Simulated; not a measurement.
# ε₂ of SiO₂ by LDA, r²SCAN and PBE

Quartz (SiO₂), space group P3₁21 (No. 152); a = 4.916 Å and c = 5.409 Å. The same cell was run with LDA, r²SCAN and PBE on 6 × 6 × 4 k-points, for independent particles. The plot shows ε₂ for a field along the optic axis.

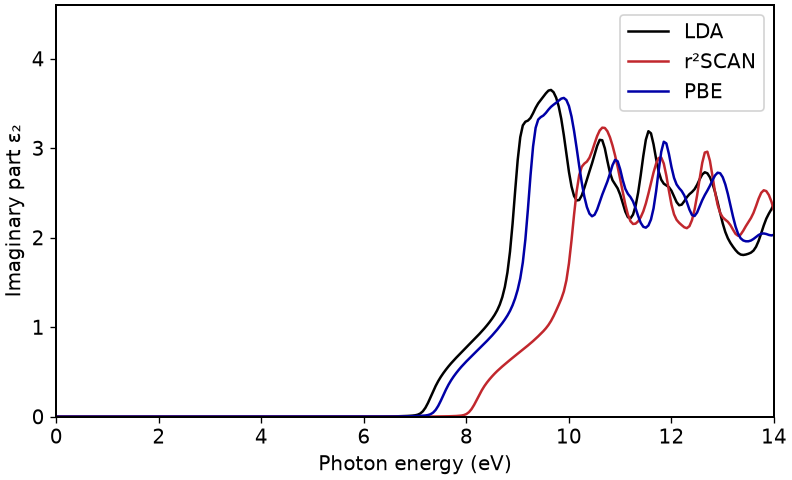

| functional | smallest vertical gap (eV) | ε∞, field along the optic axis | one peak of ε₂ (eV) |
| --- | --- | --- | --- |
| LDA | 6.07 | 2.64 | 9.6 |
| r²SCAN | 6.96 | 2.42 | 10.7 |
| PBE | 6.31 | 2.57 | 9.9 |

r²SCAN opens the widest vertical gap, 6.96 eV, 0.89 eV more than LDA, and has the lowest ε∞. Small bumps can be left over from the k-mesh. The attraction between electron and hole is left out; with a gap this wide it binds excitons that shape the first part of a measured spectrum. Local fields are left out. With LDA the smallest gap of all, 5.76 eV on the mesh, is indirect; the weak absorption that sets in there needs phonons and is missing here. All of these functionals as a rule give too small a gap.

Unless a measurement is named, the values are calculated.

Run times and hardware (SCF and optical response, SiO2, 9 atoms, k-mesh 5×5×4, dense mesh 6×6×4), all on 4 threads of Arm Neoverse V1, shared host:

| level | cutoff | wall time |
| --- | --- | --- |
| PBE | 420 eV | 45 s |
| LDA | 420 eV | 46 s |
| r2SCAN | 500 eV | 66 s |
